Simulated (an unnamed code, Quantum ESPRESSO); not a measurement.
# GaP (F-43m): zone-centre phonons

Wanted: the vibrations of GaP (F-43m) at Γ, by two programs.

Main program and level: Quantum ESPRESSO 7.5; DFT PBE, scalar-relativistic, plane waves, JTH PAW pseudopotentials.

**1. The starting structure**

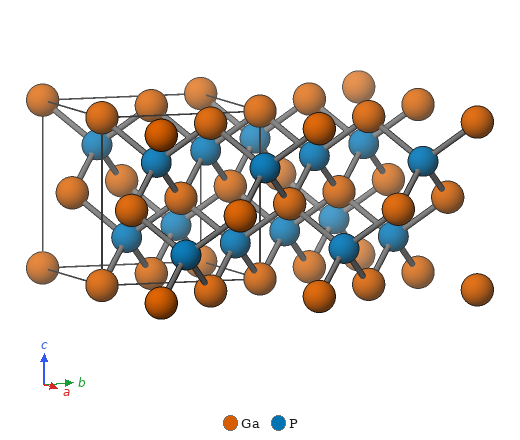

The starting structure, seen slightly off an axis (gallium orange, phosphorus blue). 2×2×1 cells are drawn. This picture shows the conventional cell, with its axes. Bonds to atoms that aren't drawn are left out. Some periodic images of atoms are drawn too.

**2. A probe with smearing**

A cheap run with smearing and empty bands tells whether the crystal has a gap, which decides between fixed occupations and smearing later on.

probe.in reads:

```
&CONTROL
  calculation = 'scf'
  prefix      = 'x'
  outdir      = './tmp'
  pseudo_dir  = './pseudo'
  tprnfor     = .true.
  tstress     = .true.
  verbosity   = 'high'
/
&SYSTEM
  ibrav       = 2
  celldm(1)   = 10.29995224
  nat         = 2
  ntyp        = 2
  ecutwfc     = 50.0
  ecutrho     = 250.0
  occupations = 'smearing'
  smearing    = 'gaussian'
  degauss     = 0.01
/
&ELECTRONS
  conv_thr         = 1.0d-07
  mixing_beta      = 0.7
  electron_maxstep = 100
/
ATOMIC_SPECIES
 Ga     69.7230  Ga.upf
 P      30.9738  P.upf
ATOMIC_POSITIONS crystal
 Ga     0.000000000   0.000000000   0.000000000
 P      0.250000000   0.250000000   0.250000000
K_POINTS automatic
 6 6 6 0 0 0
```

Launch:

```console
$ OMP_NUM_THREADS=1 mpirun -n 4 pw.x -nk 4 -in probe.in > probe.out
```

The log of the run:

```text
[banners, grids, parts of the stress and lines that vanish by symmetry left out]
Program PWSCF v.7.5
     file Ga.upf: wavefunction(s)  0S 4P 0P 3D 0D renormalized
     file P.upf: wavefunction(s)  0S 0P renormalized
[...]
kinetic-energy cutoff     =      50.0000  Ry
     charge density cutoff     =     250.0000  Ry
     scf convergence threshold =      1.0E-07
[...]
Exchange-correlation= SLA PW PBX PBC
                           (   1   4   3   4   0   0   0)
[...]
24 Sym. Ops. (no inversion) found
[...]
(     0          1          0      )
                  (     0          0          1      )
[...]
(  0.0000000  1.0000000  0.0000000 )
                  (  0.0000000  0.0000000  1.0000000 )
[...]
(     1          0         -1      )
                  (     0          0         -1      )
[...]
(  0.0000000  1.0000000  0.0000000 )
[...]
(    -1          0          1      )
                  (    -1          0          0      )
[...]
(  0.0000000  0.0000000  1.0000000 )
                  (  0.0000000 -1.0000000  0.0000000 )
[...]
number of k points=    16  Gaussian smearing, width (Ry)=  0.0100
[...]
End of self-consistent calculation
[...]
the Fermi energy is     8.1123 ev
!    total energy              =    -333.52289083 Ry
[...]
convergence has been achieved in   6 iterations
[...]
atom    1 type  1   force =     0.00000000    0.00000000    0.00000000
     atom    2 type  2   force =     0.00000000    0.00000000    0.00000000
[...]
Total force =     0.000000     Total SCF correction =     0.000000
[...]
total   stress  (Ry/bohr**3)                   (kbar)     P=       22.77
[...]
XML data file, charge density, pseudopotentials, collected wavefunctions

   JOB DONE.
```

The job ended after 5.2 s (4 MPI ranks of Arm Neoverse N1, shared host; 20 s of CPU time).

This step gave:

* volume per atom: 20.24 Å³
* pressure: 2.277 GPa
* gap on the k-mesh: 1.650 eV

A gap of 1.6 eV opens on this mesh, so the crystal is taken as an insulator; the start stands at 2.3 GPa.

**3. Relaxation**

The harmonic expansion starts where the forces on the atoms vanish, and stress shifts the frequencies, so cell and atoms are relaxed with tight thresholds.

relax.in reads:

```
&CONTROL
  calculation   = 'vc-relax'
  prefix        = 'x'
  outdir        = './tmp'
  pseudo_dir    = './pseudo'
  tprnfor       = .true.
  tstress       = .true.
  forc_conv_thr = 2.0d-05
  etot_conv_thr = 1.0d-07
  nstep         = 40
/
&SYSTEM
  ibrav       = 2
  celldm(1)   = 10.29995224
  nat         = 2
  ntyp        = 2
  ecutwfc     = 50.0
  ecutrho     = 250.0
  occupations = 'fixed'
  nbnd        = 11
/
&ELECTRONS
  conv_thr         = 1.0d-11
  mixing_beta      = 0.7
  electron_maxstep = 100
/
&IONS
/
&CELL
  press_conv_thr = 0.1
/
ATOMIC_SPECIES
 Ga     69.7230  Ga.upf
 P      30.9738  P.upf
ATOMIC_POSITIONS crystal
 Ga     0.000000000   0.000000000   0.000000000
 P      0.250000000   0.250000000   0.250000000
K_POINTS automatic
 8 8 8 0 0 0
```

Launch:

```console
$ OMP_NUM_THREADS=1 mpirun -n 4 pw.x -nk 4 -in relax.in > relax.out
```

The log of the run:

```text
[banners, grids, parts of the stress and lines that vanish by symmetry left out]
[banner, memory and clock lines left out]
Program PWSCF v.7.5

[...]
kinetic-energy cutoff     =      50.0000  Ry
     charge density cutoff     =     250.0000  Ry
     scf convergence threshold =      1.0E-11
[...]
energy convergence thresh.=      1.0E-07
     force convergence thresh. =      2.0E-05
     press convergence thresh. =      1.0E-01
     Exchange-correlation= SLA PW PBX PBC
                           (   1   4   3   4   0   0   0)
[...]
24 Sym. Ops. (no inversion) found
[...]
number of k points=    29
[...]
End of self-consistent calculation
[...]
highest occupied, lowest unoccupied level (ev):     7.5292    9.1708
!    total energy              =    -333.52389711 Ry
[...]
convergence has been achieved in  10 iterations
[...]
atom    1 type  1   force =    -0.00000000    0.00000000   -0.00000000
     atom    2 type  2   force =     0.00000000    0.00000000    0.00000000
     Total force =     0.000000     Total SCF correction =     0.000000
[...]
total   stress  (Ry/bohr**3)                   (kbar)     P=       24.49
[...]
number of bfgs steps    =   0
[...]
CELL_PARAMETERS (alat= 10.29995224)
[...]
ATOMIC_POSITIONS (crystal)
Ga              -0.0000000000       -0.0000000000        0.0000000000
P                0.2500000000        0.2500000000        0.2500000000
[...]
New effective cutoffs (rho, wfc):  246.15   49.57
[...]
End of self-consistent calculation
[...]
highest occupied, lowest unoccupied level (ev):     7.3673    9.0015
!    total energy              =    -333.52434216 Ry
[...]
convergence has been achieved in  16 iterations
[...]
atom    1 type  1   force =     0.00000000    0.00000000   -0.00000000
     atom    2 type  2   force =     0.00000000    0.00000000    0.00000000
     Total force =     0.000000     Total SCF correction =     0.000000
[...]
total   stress  (Ry/bohr**3)                   (kbar)     P=       13.90
[...]
number of bfgs steps    =   1
[...]
CELL_PARAMETERS (alat= 10.29995224)
[...]
ATOMIC_POSITIONS (crystal)
Ga              -0.0000000000        0.0000000000        0.0000000000
P                0.2500000000        0.2500000000        0.2500000000
[...]
New effective cutoffs (rho, wfc):  243.92   49.12
[...]
End of self-consistent calculation
[...]
highest occupied, lowest unoccupied level (ev):     7.1924    8.7853
!    total energy              =    -333.52455628 Ry
[...]
convergence has been achieved in  19 iterations
[...]
atom    1 type  1   force =    -0.00000000   -0.00000000    0.00000000
     atom    2 type  2   force =     0.00000000    0.00000000   -0.00000000
     Total force =     0.000000     Total SCF correction =     0.000000
[...]
total   stress  (Ry/bohr**3)                   (kbar)     P=        2.86
[...]
number of bfgs steps    =   2
[...]
CELL_PARAMETERS (alat= 10.29995224)
[...]
ATOMIC_POSITIONS (crystal)
[...]
New effective cutoffs (rho, wfc):  243.34   49.00
[...]
End of self-consistent calculation
[...]
highest occupied, lowest unoccupied level (ev):     7.1470    8.7277
!    total energy              =    -333.52456633 Ry
[...]
convergence has been achieved in  14 iterations
[...]
atom    1 type  1   force =    -0.00000000   -0.00000000    0.00000000
     atom    2 type  2   force =    -0.00000000    0.00000000   -0.00000000
     Total force =     0.000000     Total SCF correction =     0.000000
[...]
total   stress  (Ry/bohr**3)                   (kbar)     P=        0.10
[...]
number of bfgs steps    =   3
[...]
CELL_PARAMETERS (alat= 10.29995224)
[...]
ATOMIC_POSITIONS (crystal)
[...]
New effective cutoffs (rho, wfc):  243.32   49.00
[...]
End of self-consistent calculation
[...]
highest occupied, lowest unoccupied level (ev):     7.1453    8.7249
!    total energy              =    -333.52456634 Ry
[...]
convergence has been achieved in  18 iterations
[...]
atom    1 type  1   force =     0.00000000    0.00000000    0.00000000
     atom    2 type  2   force =    -0.00000000    0.00000000    0.00000000
     Total force =     0.000000     Total SCF correction =     0.000000
[...]
total   stress  (Ry/bohr**3)                   (kbar)     P=        0.00
[...]
bfgs converged in   5 scf cycles and   4 bfgs steps
[...]
End of BFGS Geometry Optimization
     Final enthalpy           =    -333.5245663370 Ry
     File ./tmp/x.bfgs deleted, as requested
[...]
CELL_PARAMETERS (alat= 10.29995224)
[...]
ATOMIC_POSITIONS (crystal)
Ga              -0.0000000000        0.0000000000        0.0000000000
P                0.2500000000        0.2500000000        0.2500000000
[...]
Final scf calculation at the relaxed structure.
[...]
kinetic-energy cutoff     =      50.0000  Ry
     charge density cutoff     =     250.0000  Ry
     scf convergence threshold =      1.0E-13
[...]
press convergence thresh. =      1.0E-01
     Exchange-correlation= SLA PW PBX PBC
                           (   1   4   3   4   0   0   0)
[...]
24 Sym. Ops. (no inversion) found
[...]
number of k points=    29
[...]
c_bands:  1 eigenvalues not converged
[...]
End of self-consistent calculation
[...]
highest occupied, lowest unoccupied level (ev):     7.1453    8.7249
!    total energy              =    -333.52461414 Ry
[...]
convergence has been achieved in  13 iterations
[...]
atom    1 type  1   force =    -0.00000000    0.00000000   -0.00000000
     atom    2 type  2   force =     0.00000000   -0.00000000    0.00000000
     Total force =     0.000000     Total SCF correction =     0.000000
[...]
total   stress  (Ry/bohr**3)                   (kbar)     P=       -0.06
[...]
XML data file, charge density, pseudopotentials, collected wavefunctions
```

Elapsed: 65 s, on 4 MPI ranks; 4.3 min of CPU time.

The steps of the relaxation:

```csv
step,energy less that of the first step (eV),largest force (eV/Å),pressure (GPa),volume (Å³)
1,0.0000,0.0000,2.45,40.48
2,-0.0061,0.0000,1.39,40.99
3,-0.0090,0.0000,0.29,41.55
4,-0.0091,0.0000,0.01,41.70
5,-0.0091,0.0000,0.00,41.71
6,-0.0098,0.0000,-0.01,41.71
```

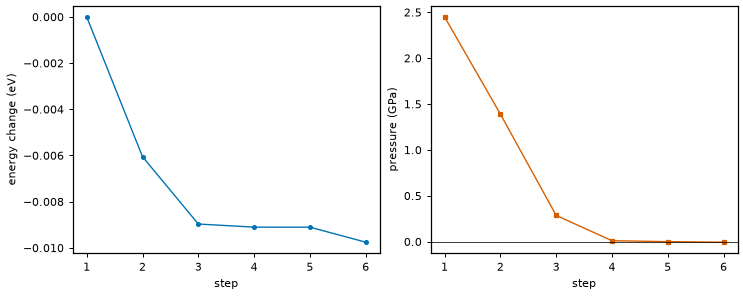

Energy and pressure along the relaxation.

```csv
"conventional cell, symmetrised",before,after,change
a (Å),5.451,5.505,+1.0 %
b (Å),5.451,5.505,+1.0 %
c (Å),5.451,5.505,+1.0 %
volume (Å³/atom),20.24,20.85,+3.0 %
```

Final coordinates:

```
Ga P
1.0
    -2.75247    0.00000    2.75247
     0.00000    2.75247    2.75247
    -2.75247    2.75247    0.00000
Ga P
1 1
Direct
  0.00000 0.00000 0.00000
  0.25000 0.25000 0.25000
```

The last row of the table of steps is pw.x's closing run on a basis chosen anew for the final cell, so its energy can jump.

Numbers from this step:

* volume per atom: 20.85 Å³
* pressure: -0.006000 GPa
* gap on the k-mesh: 1.580 eV

The volume changes by +3.0 % from the cell with which this run began.

**4. Ground state**

Perturbation theory inherits every error of the wavefunctions, so the threshold is set near the limit of the arithmetic. With a gap, occupations are fixed, which also allows the response to an electric field.

scf.in reads:

```
&CONTROL
  calculation = 'scf'
  prefix      = 'x'
  outdir      = './tmp'
  pseudo_dir  = './pseudo'
  tprnfor     = .true.
  tstress     = .true.
/
&SYSTEM
  ibrav       = 2
  celldm(1)   = 10.40282893
  nat         = 2
  ntyp        = 2
  ecutwfc     = 50.0
  ecutrho     = 250.0
  occupations = 'fixed'
  nbnd        = 11
/
&ELECTRONS
  conv_thr         = 1.0d-12
  mixing_beta      = 0.7
  electron_maxstep = 100
/
ATOMIC_SPECIES
 Ga     69.7230  Ga.upf
 P      30.9738  P.upf
ATOMIC_POSITIONS crystal
 Ga     0.000000000   0.000000000   0.000000000
 P      0.250000000   0.250000000   0.250000000
K_POINTS automatic
 8 8 8 0 0 0
```

Launch:

```console
$ OMP_NUM_THREADS=1 mpirun -n 4 pw.x -nk 4 -in scf.in > scf.out
```

The log of the run:

```text
[banners, grids, parts of the stress and lines that vanish by symmetry left out]
[banner, memory and clock lines left out]
Program PWSCF v.7.5

[...]
kinetic-energy cutoff     =      50.0000  Ry
     charge density cutoff     =     250.0000  Ry
     scf convergence threshold =      1.0E-12
[...]
Exchange-correlation= SLA PW PBX PBC
                           (   1   4   3   4   0   0   0)
[...]
24 Sym. Ops. (no inversion) found
[...]
number of k points=    29
[...]
End of self-consistent calculation
[...]
highest occupied, lowest unoccupied level (ev):     7.1453    8.7249
!    total energy              =    -333.52461414 Ry
[...]
convergence has been achieved in  11 iterations
[...]
atom    1 type  1   force =    -0.00000000    0.00000000   -0.00000000
     atom    2 type  2   force =     0.00000000    0.00000000   -0.00000000
     Total force =     0.000000     Total SCF correction =     0.000000
[...]
total   stress  (Ry/bohr**3)                   (kbar)     P=       -0.07
[...]
XML data file, charge density, pseudopotentials, collected wavefunctions
```

Wall time 10 s (4 MPI ranks).

Numbers from this step:

| Quantity | Value |
| --- | --- |
| pressure | -0.007000 GPa |

The cell stands at -0.0070 GPa, close enough for phonons.

(Continued in part 2 of 3.)

[Host names and launcher messages were left out of these logs when they were recorded.]

[Logs are printed without paths, hosts, clocks, repeated set-up lines and the standing remarks that a program may print on its own settings, such as how far it seeks lower states.]

[Hosts, paths, dates, database ids (printed as entryN), source tags and the programs' standing remarks are cut or masked in the printed files.]
